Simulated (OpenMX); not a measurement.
```xyz
4
Lattice="3.5667 -1.7834 -1.7834 0.0000 1.7834 -1.7834 0.0000 1.7834 1.7834" Properties=species:S:1:pos:R:3 pbc="T T T"
C     2.2292    0.4635    0.4635
C     0.4458    2.2469    0.4635
C     3.1209   -0.4635   -2.2469
C     1.3375   -0.4635   -0.4635
```

Space group C2/m; changed on purpose from its base cell (atom 1 moved by [0.0, 0.0354, 0.0354] A); not relaxed (largest force 2.0 eV/Å).

These are results of Kohn-Sham DFT of a periodic cell, PBE, OpenMX 2013 PBE set in OpenMX 3.8.5, not measurements.

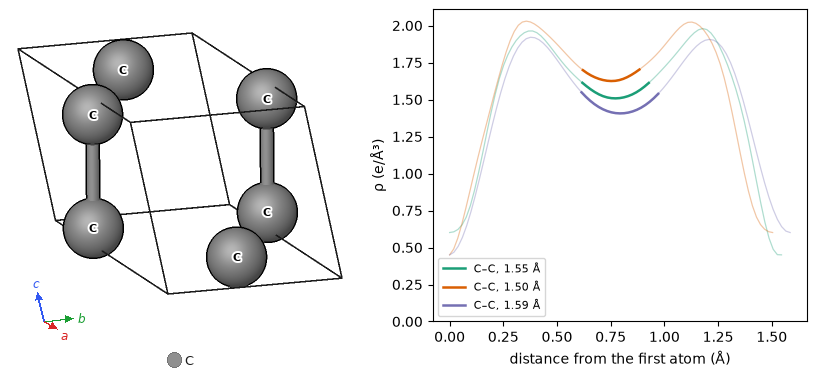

C. Valence charge density (pseudo) along straight lines between neighbouring atoms. Thin, pale parts lie inside the atomic spheres. The structure is drawn too.

The density is the valence pseudo-density of a pseudopotential calculation; it isn't the true density close to the nuclei.

Question: What can be read from the curves?

Answer: C–C (1.55 Å): the density is about 1.5 e/Å³ at the midpoint.
C–C (1.50 Å): the density is about 1.6 e/Å³ at the midpoint.
C–C (1.59 Å): the density is about 1.4 e/Å³ at the midpoint.

Timing: the PBE single point behind this (2 atoms in its input) took 68 s (wall time) on one thread of Intel Xeon Platinum 8175M (Skylake/Cascade Lake). Command: `openmx C.dat -nt 1 > C.std`. The host was shared with other jobs, which can slow a run.
